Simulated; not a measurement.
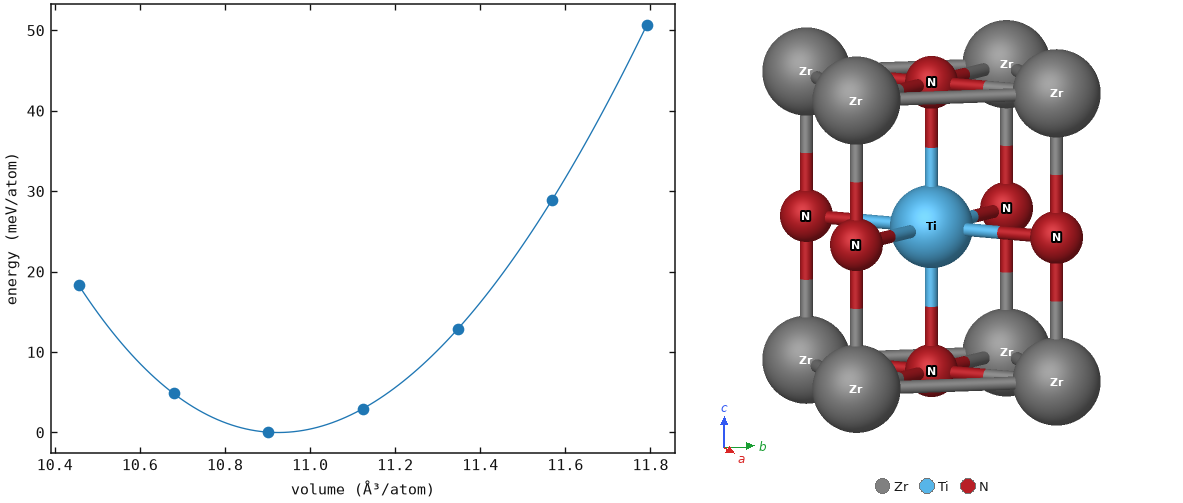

Plotted: energy against volume for ZrTiN₂, space group P4/mmm (No. 123). The conventional cell is drawn beside the plot.

Cell as given: a = 3.159 Å, b = 3.159 Å, c = 4.460 Å, α = 90.00°, β = 90.00°, γ = 90.00°; 4 atoms.

Computed with an electronic-structure code: all-electron LAPW DFT, no spin polarisation; energies at scaled volumes of the given cell, shape and fractions fixed, counted from the fit's minimum, third-order Birch-Murnaghan fit. Level: r2SCAN.

- k mesh: 8×8×6
- occupations: Fermi–Dirac
- smearing width: 0.05 eV
- potentials: all electron LAPW, scalar relativistic
- program settings: basis error eV/atom 0.002

This calculation gives: equilibrium volume 10.93 Å³/atom and bulk modulus 270 GPa.

Now the level changes from r2SCAN to LDA. How do these quantities change?

The equilibrium volume falls from 10.93 to 10.48 Å³/atom (−4.1 %) and the bulk modulus rises from 270 to 292 GPa (+8.1 %).

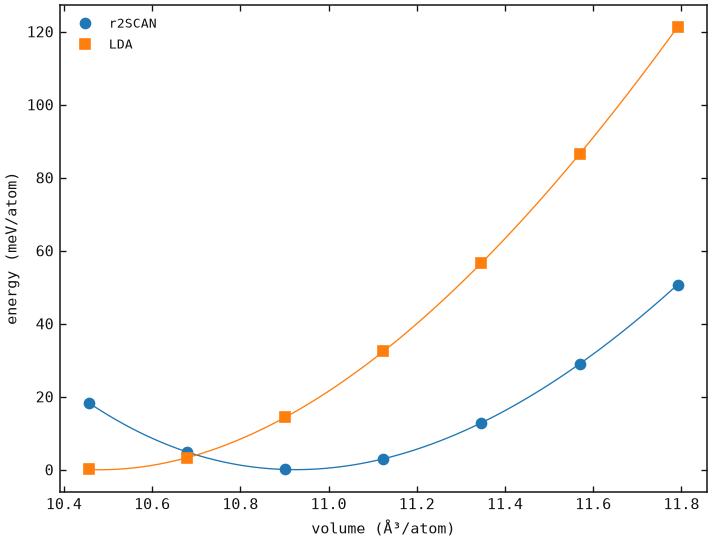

The two results together.

For r2SCAN, limits of the calculation: shape and atomic fractions are frozen while scaling, which makes layered, chain and framework solids too stiff.

For LDA, limits of the calculation: the fit and the printed pressures don't fully agree, or the minimum lies near the end of the range; shape and atomic fractions are frozen while scaling, which makes layered, chain and framework solids too stiff.

V0 and the bulk modulus come from third-order Birch–Murnaghan fits.

Wall-clock times with 4 atoms in the input: LDA equation of state, 2 min; r2SCAN equation of state, 2.4 min. They ran on 2 threads of Arm Neoverse V2. This isn't a like-for-like benchmark. The hosts were shared, and the program was a development build.
